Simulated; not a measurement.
# Relaxation around a Mg interstitial in AlAs

A Mg interstitial in AlAs, a crystal with space group F4̄3m: charge state +2, in a supercell of 55 atoms. The atoms were relaxed with r²SCAN.

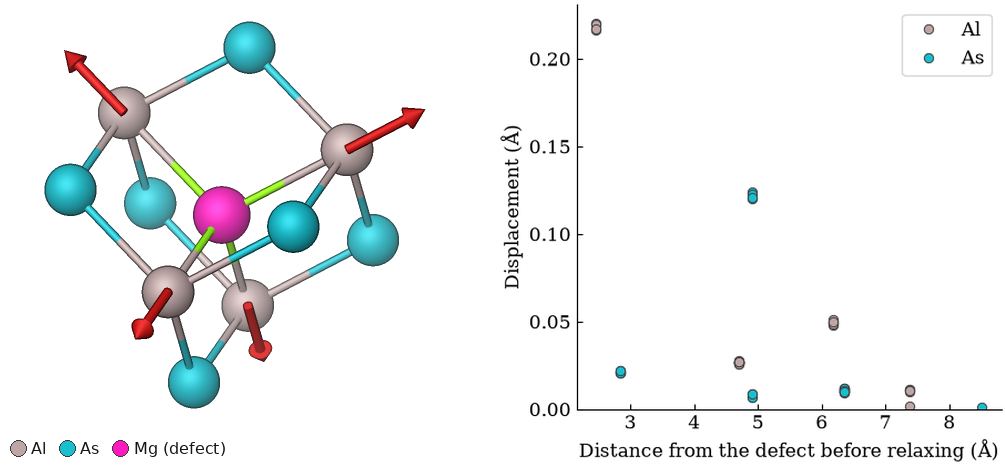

Left: the surroundings of the defect before relaxing, with arrows 7 times as long as the displacements. Right: how far each other atom moves.

The nearest neighbours of the Mg atom are four Al. Their distance from it grows from 2.46 to 2.68 Å on average. The largest displacement of another atom is 0.22 Å; beyond 6.0 Å, half the shortest distance between a defect and its periodic image, no atom moves by more than 0.06 Å.

Measured cost: 3.9 min on 4 threads of Intel Xeon 6975P-C (Granite Rapids), shared host (relaxation of atoms, r2SCAN, MgAl27As27, 55 atoms, charge +2, k-mesh 2×2×2, cutoff 500 eV).
